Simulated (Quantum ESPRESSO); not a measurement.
Relaxation of cell and atoms, with input and output: PtTe (part 1 of 2)

PtTe (R-3m, 4 atoms in the cell), computed with Kohn-Sham DFT of a periodic cell, PBEsol, GBRV 1.5 PBEsol, no spin polarisation (Quantum ESPRESSO 7.5).

The structure derives from an entry of the Crystallography Open Database.

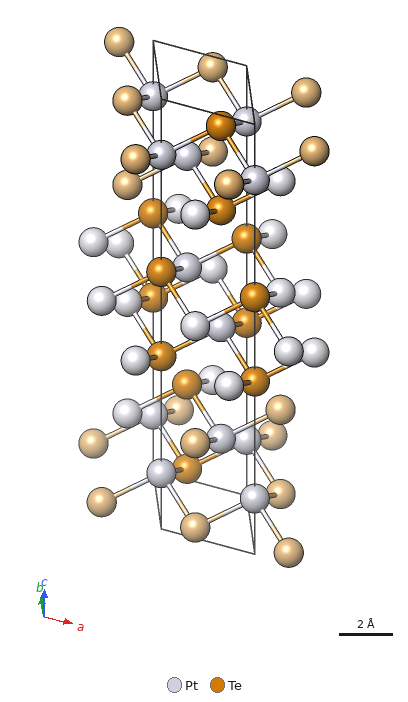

**Figure 1.** The input geometry (ball-and-stick view of the cell 3 times as large as that of the calculation, set on its symmetry axes, seen at an oblique angle; neighbours outside the cell are drawn fainter). An atom can appear more than once, as a periodic image.

**Input file**
```
&CONTROL
  calculation = 'vc-relax'
  prefix = 'pwscf'
  outdir = './tmp'
  pseudo_dir = './pseudo'
  tprnfor = .true.
  tstress = .true.
  disk_io = 'low'
  nstep = 40
  forc_conv_thr = 0.0004
  etot_conv_thr = 1d-05
/
&SYSTEM
  ibrav = 0
  nat = 4
  ntyp = 2
  ecutwfc = 45
  ecutrho = 360
  nbnd = 31
  occupations = 'smearing'
  smearing = 'fd'
  degauss = 0.00367493
/
&ELECTRONS
  conv_thr = 8d-10
  electron_maxstep = 120
  mixing_beta = 0.5
/
&IONS
  ion_dynamics = 'bfgs'
/
&CELL
  cell_dynamics = 'bfgs'
  press = 0
  press_conv_thr = 0.3
/
ATOMIC_SPECIES
Pt   195.0840 pt_pbesol_v1.4.uspp.F.UPF
Te   127.6000 te_pbesol_v1.uspp.F.UPF
CELL_PARAMETERS angstrom
   1.9815661262    1.1440577364    6.6610334788
  -1.9815661262    1.1440577364    6.6610334788
   0.0000000000   -2.2881154728    6.6610334788
ATOMIC_POSITIONS angstrom
Pt     0.0000000000    0.0000000000    2.5911420239
Pt     0.0000000000    0.0000000000   17.3919584125
Te     0.0000000000    0.0000000000    8.0332063754
Te     0.0000000000    0.0000000000   11.9498940610
K_POINTS automatic
4 4 4 0 0 0
```

Command:
```bash
OMP_NUM_THREADS=1 mpirun -n 2 pw.x -nk 2 -in pw.in > pw.out
```

**The program's output**
```
This program is part of the open-source Quantum ESPRESSO suite
     for quantum simulation of materials; please cite
         "P. Giannozzi et al., J. Phys.:Condens. Matter 21 395502 (2009);
         "P. Giannozzi et al., J. Phys.:Condens. Matter 29 465901 (2017);
         "P. Giannozzi et al., J. Chem. Phys. 152 154105 (2020);
          URL
     in publications or presentations arising from this work. More details at

     Message from routine setup:
     using ibrav=0 with symmetry is DISCOURAGED, use correct ibrav instead

     K-points division:     npool     =       2
     Subspace diagonalization in iterative solution of the eigenvalue problem:
     a serial algorithm will be used

     G-vector sticks info
     --------------------
     sticks:   dense  smooth     PW     G-vecs:    dense   smooth      PW
     Sum        2743    1373    415                70571    24863    4211

     Using Slab Decomposition

     bravais-lattice index     =            0
     lattice parameter (alat)  =      13.3095  a.u.
     unit-cell volume          =     611.4289 (a.u.)^3
     number of atoms/cell      =            4
     number of atomic types    =            2
     number of electrons       =        44.00
     number of Kohn-Sham states=           31
     kinetic-energy cutoff     =      45.0000  Ry
     charge density cutoff     =     360.0000  Ry
     scf convergence threshold =      8.0E-10
     mixing beta               =       0.5000
     number of iterations used =            8  plain     mixing
     energy convergence thresh.=      1.0E-05
     force convergence thresh. =      4.0E-04
     press convergence thresh. =      3.0E-01
     Exchange-correlation= SLA  PW   PSX  PSC
                           (   1   4  10   8   0   0   0)
     nstep                     =           40

     celldm(1)=  13.309474  celldm(2)=   0.000000  celldm(3)=   0.000000
     celldm(4)=   0.000000  celldm(5)=   0.000000  celldm(6)=   0.000000

     crystal axes: (cart. coord. in units of alat)
               a(1) = (   0.281350   0.162437   0.945757 )
               a(2) = (  -0.281350   0.162437   0.945757 )
               a(3) = (   0.000000  -0.324875   0.945757 )

     reciprocal axes: (cart. coord. in units 2 pi/alat)
               b(1) = (  1.777147  1.026037  0.352451 )
               b(2) = ( -1.777147  1.026037  0.352451 )
               b(3) = (  0.000000 -2.052073  0.352451 )

     PseudoPot. # 1 for Pt read from file:
     pt_pbesol_v1.4.uspp.F.UPF
     Pseudo is Ultrasoft + core correction, Zval = 16.0
     Generated by new atomic code, or converted to UPF format
     Using radial grid of  985 points,  6 beta functions with:
                l(1) =   0
                l(2) =   0
                l(3) =   1
                l(4) =   1
                l(5) =   2
                l(6) =   2
     Q(r) pseudized with  8 coefficients,  rinner =    1.300   1.300   1.300
                                                       1.300   1.300

     PseudoPot. # 2 for Te read from file:
     te_pbesol_v1.uspp.F.UPF
     Pseudo is Ultrasoft + core correction, Zval =  6.0
     Generated by new atomic code, or converted to UPF format
     Using radial grid of  891 points,  5 beta functions with:
                l(1) =   0
                l(2) =   0
                l(3) =   1
                l(4) =   1
                l(5) =   2
     Q(r) pseudized with  6 coefficients,  rinner =    1.800   1.800   1.800
                                                       1.800   1.800

     atomic species   valence    mass     pseudopotential
     Pt               16.00   195.08400     Pt( 1.00)
     Te                6.00   127.60000     Te( 1.00)

     12 Sym. Ops., with inversion, found

   Cartesian axes

     site n.     atom                  positions (alat units)
         1        Pt     tau(   1) = (   0.0000000   0.0000000   0.3678995  )
         2        Pt     tau(   2) = (   0.0000000   0.0000000   2.4693717  )
         3        Te     tau(   3) = (   0.0000000   0.0000000   1.1405830  )
         4        Te     tau(   4) = (   0.0000000   0.0000000   1.6966882  )

     number of k points=    13  Fermi-Dirac smearing, width (Ry)=  0.0037
                       cart. coord. in units 2pi/alat
        k(    1) = (   0.0000000   0.0000000   0.0000000), wk =   0.0312500
        k(    2) = (   0.0000000  -0.5130183   0.0881128), wk =   0.1875000
        k(    3) = (   0.0000000   1.0260365  -0.1762257), wk =   0.0937500
        k(    4) = (  -0.4442869  -0.2565091   0.1762257), wk =   0.1875000
        k(    5) = (  -0.4442869   1.2825457  -0.0881128), wk =   0.3750000
        k(    6) = (  -0.4442869   0.7695274   0.0000000), wk =   0.1875000
        k(    7) = (   0.8885737   0.5130183  -0.3524513), wk =   0.0937500
        k(    8) = (   0.0000000   0.0000000   0.2643385), wk =   0.0625000
        k(    9) = (   0.0000000   1.5390548   0.0000000), wk =   0.1875000
        k(   10) = (   0.0000000   1.0260365   0.0881128), wk =   0.1875000
        k(   11) = (   1.3328606   0.7695274  -0.2643385), wk =   0.1875000
        k(   12) = (   1.3328606   0.2565091  -0.1762257), wk =   0.1875000
        k(   13) = (   0.0000000   0.0000000  -0.5286770), wk =   0.0312500

     Dense  grid:    70571 G-vectors     FFT dimensions: (  81,  81,  81)

     Smooth grid:    24863 G-vectors     FFT dimensions: (  60,  60,  60)

     Initial potential from superposition of free atoms

     starting charge      42.9996, renormalised to      44.0000

     negative rho (up, down):  3.712E-01 0.000E+00
     Starting wfcs are   32 randomized atomic wfcs

     Self-consistent Calculation

     iteration #  1     ecut=    45.00 Ry     beta= 0.50
     Davidson diagonalization with overlap
     ethr =  1.00E-02,  avg # of iterations =  6.2

     negative rho (up, down):  3.431E-01 0.000E+00

     total energy              =    -472.70083588 Ry
     estimated scf accuracy    <       3.00553462 Ry

     iteration #  2     ecut=    45.00 Ry     beta= 0.50
     Davidson diagonalization with overlap
     ethr =  6.83E-03,  avg # of iterations =  2.0

     negative rho (up, down):  3.484E-01 0.000E+00

     total energy              =    -473.18626366 Ry
     estimated scf accuracy    <       5.75438578 Ry

     iteration #  3     ecut=    45.00 Ry     beta= 0.50
     Davidson diagonalization with overlap
     ethr =  6.83E-03,  avg # of iterations =  1.9

     negative rho (up, down):  3.473E-01 0.000E+00

     total energy              =    -474.04031827 Ry
     estimated scf accuracy    <       0.08151291 Ry

     iteration #  4     ecut=    45.00 Ry     beta= 0.50
     Davidson diagonalization with overlap
     ethr =  1.85E-04,  avg # of iterations =  2.1

     negative rho (up, down):  3.456E-01 0.000E+00

     total energy              =    -474.05495224 Ry
     estimated scf accuracy    <       0.00543169 Ry

     iteration #  5     ecut=    45.00 Ry     beta= 0.50
     Davidson diagonalization with overlap
     ethr =  1.23E-05,  avg # of iterations =  3.8

     negative rho (up, down):  3.453E-01 0.000E+00

     total energy              =    -474.05572008 Ry
     estimated scf accuracy    <       0.00133206 Ry

     iteration #  6     ecut=    45.00 Ry     beta= 0.50
     Davidson diagonalization with overlap
     ethr =  3.03E-06,  avg # of iterations =  2.2

     negative rho (up, down):  3.453E-01 0.000E+00

     total energy              =    -474.05598744 Ry
     estimated scf accuracy    <       0.00007163 Ry

     iteration #  7     ecut=    45.00 Ry     beta= 0.50
     Davidson diagonalization with overlap
     ethr =  1.63E-07,  avg # of iterations =  2.0

     negative rho (up, down):  3.453E-01 0.000E+00

     total energy              =    -474.05599746 Ry
     estimated scf accuracy    <       0.00000244 Ry

     iteration #  8     ecut=    45.00 Ry     beta= 0.50
     Davidson diagonalization with overlap
     ethr =  5.53E-09,  avg # of iterations =  4.0

     negative rho (up, down):  3.453E-01 0.000E+00

     total energy              =    -474.05599907 Ry
     estimated scf accuracy    <       0.00000053 Ry

     iteration #  9     ecut=    45.00 Ry     beta= 0.50
     Davidson diagonalization with overlap
     ethr =  1.21E-09,  avg # of iterations =  2.0

     negative rho (up, down):  3.453E-01 0.000E+00

     total energy              =    -474.05599915 Ry
     estimated scf accuracy    <       0.00000002 Ry

     iteration # 10     ecut=    45.00 Ry     beta= 0.50
     Davidson diagonalization with overlap
     ethr =  5.66E-11,  avg # of iterations =  3.1

     negative rho (up, down):  3.453E-01 0.000E+00

     total energy              =    -474.05599916 Ry
     estimated scf accuracy    <          3.6E-09 Ry

[... 93 further cycles ...]
     iteration #  3     ecut=    45.00 Ry     beta= 0.50
     Davidson diagonalization with overlap
     ethr =  7.14E-03,  avg # of iterations =  2.0

     negative rho (up, down):  3.481E-01 0.000E+00

     total energy              =    -474.04465972 Ry
     estimated scf accuracy    <       0.07527228 Ry

     iteration #  4     ecut=    45.00 Ry     beta= 0.50
     Davidson diagonalization with overlap
     ethr =  1.71E-04,  avg # of iterations =  2.4

     negative rho (up, down):  3.465E-01 0.000E+00

     total energy              =    -474.05773009 Ry
     estimated scf accuracy    <       0.00659614 Ry

     iteration #  5     ecut=    45.00 Ry     beta= 0.50
     Davidson diagonalization with overlap
     ethr =  1.50E-05,  avg # of iterations =  3.0

     negative rho (up, down):  3.461E-01 0.000E+00

     total energy              =    -474.05874770 Ry
     estimated scf accuracy    <       0.00215037 Ry

     iteration #  6     ecut=    45.00 Ry     beta= 0.50
     Davidson diagonalization with overlap
     ethr =  4.89E-06,  avg # of iterations =  1.9

     negative rho (up, down):  3.462E-01 0.000E+00

     total energy              =    -474.05919329 Ry
     estimated scf accuracy    <       0.00015734 Ry

     iteration #  7     ecut=    45.00 Ry     beta= 0.50
     Davidson diagonalization with overlap
     ethr =  3.58E-07,  avg # of iterations =  2.2

     negative rho (up, down):  3.462E-01 0.000E+00

     total energy              =    -474.05921319 Ry
     estimated scf accuracy    <       0.00000399 Ry

     iteration #  8     ecut=    45.00 Ry     beta= 0.50
     Davidson diagonalization with overlap
     ethr =  9.07E-09,  avg # of iterations =  4.0

     negative rho (up, down):  3.462E-01 0.000E+00

     total energy              =    -474.05921602 Ry
     estimated scf accuracy    <       0.00000050 Ry

     iteration #  9     ecut=    45.00 Ry     beta= 0.50
     Davidson diagonalization with overlap
     ethr =  1.14E-09,  avg # of iterations =  2.0

     negative rho (up, down):  3.463E-01 0.000E+00

     total energy              =    -474.05921607 Ry
     estimated scf accuracy    <       0.00000004 Ry
```

Cost: the PBEsol cell relaxation behind this (4 atoms in its input) needed 6.5 min of wall time on 2 MPI ranks of Arm Neoverse V2. The host was shared with other jobs.
